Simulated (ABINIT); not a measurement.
BaO (Fm-3m), treated twice.

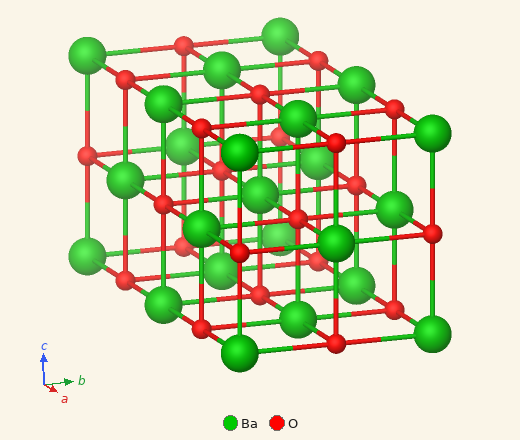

The structure (barium green, oxygen red). 2×1×1 conventional cells are drawn. Some periodic images of atoms are drawn too.

The database entry behind the starting cell differs from later determinations by our own check (about 0.7 % short), so it need not match the best structure at ambient conditions.

Symmetry: Fm-3m, No. 225, cubic system. Conventional cell: a = 5.500 Å, b = 5.500 Å, c = 5.500 Å, α = 90.00°, β = 90.00°, γ = 90.00°. Nearest to Ba lie 6 O at 2.75 Å. Nearest to O lie 6 Ba at 2.75 Å. Farther neighbours and most contacts between anions are not listed.

```
Ba O
1.0
     0.00000    2.75000    2.75000
     2.75000    0.00000    2.75000
     2.75000    2.75000    0.00000
Ba O
1 1
Direct
  0.00000 0.00000 0.00000
  0.50000 0.50000 0.50000
```

The cell and positions come from the Crystallography Open Database and are kept as given unless a step says otherwise. Spin-orbit coupling is left out unless a run names it.

The first (ABINIT, G0W0 on PBE, norm-conserving files, 4×4×4 mesh, 160 bands, screening to 195.9 eV, Godby-Needs plasmon pole) moved the gap on the mesh from 1.94 eV to 2.93 eV.

Question: What gap does the second give (ABINIT, evGW on PBE, norm-conserving files, 4×4×4 mesh, 160 bands, screening to 195.9 eV, Godby-Needs plasmon pole, carried to self-consistency)?

3.63 eV, that is +0.71 eV from the first. Updating W too weakens the screening and widens the gap further.

The 4×4×4 mesh is coarse for this cell, which bears on the long-range parts of exchange and screening.

In the updated screening the q = 0 part is built from Kohn-Sham bands under a rigid shift, the other q from the quasiparticle levels.

Measured cost of this study's runs, whether or not they are used above (ABINIT, PBE, BaO, 2 atoms, cutoff 36 Ha), all on 4 MPI ranks of Arm Neoverse V1, shared host:

| run | k-mesh | bands | screening cutoff | frequencies | runs | wall time |
| --- | --- | --- | --- | --- | --- | --- |
| SCF | 6×6×6 | – | – | – | 1 | 9 s |
| states at fixed density | 4×4×4 | 168 | – | – | 1 | 42 s |
| screening | 4×4×4 | 160 | 7.2 Ha | plasmon pole | 1 | 36 s |
| G0W0 self-energy | 4×4×4 | 160 | 7.2 Ha | plasmon pole | 1 | 19 s |
| screening, one cycle | 4×4×4 | 160 | 7.2 Ha | plasmon pole | 8 | 6.4 to 33 s each |
| evGW self-energy, one cycle | 4×4×4 | 160 | 7.2 Ha | plasmon pole | 4 | 5 min each |

Each time is that of one step. Some steps read the files of earlier runs, which need not all be listed here.

[Paths, hosts, dates, memory and timing lines, banners, echoed tables and standing remarks are left out of the program output.]

[Logs are printed without paths, hosts, clocks, repeated set-up lines and the standing remarks that a program may print on its own settings, such as how far it seeks lower states.]

[Runs of the session that timed out or met a known fault of the program may be left out.]

[Hosts, paths, dates, database ids (printed as entryN), source tags and the programs' standing remarks are cut or masked in the printed files.]

[G0W0 gaps are taken among the corrected bands and points alone; a level outside them can change the order at an edge.]

[Where the unnamed code stands beside ABINIT at settings called matched, ABINIT's density can come from a denser mesh and the files from another edition; pairs whose starting gaps differed by over 0.03 eV were left out, so agreement reads better than it is.]
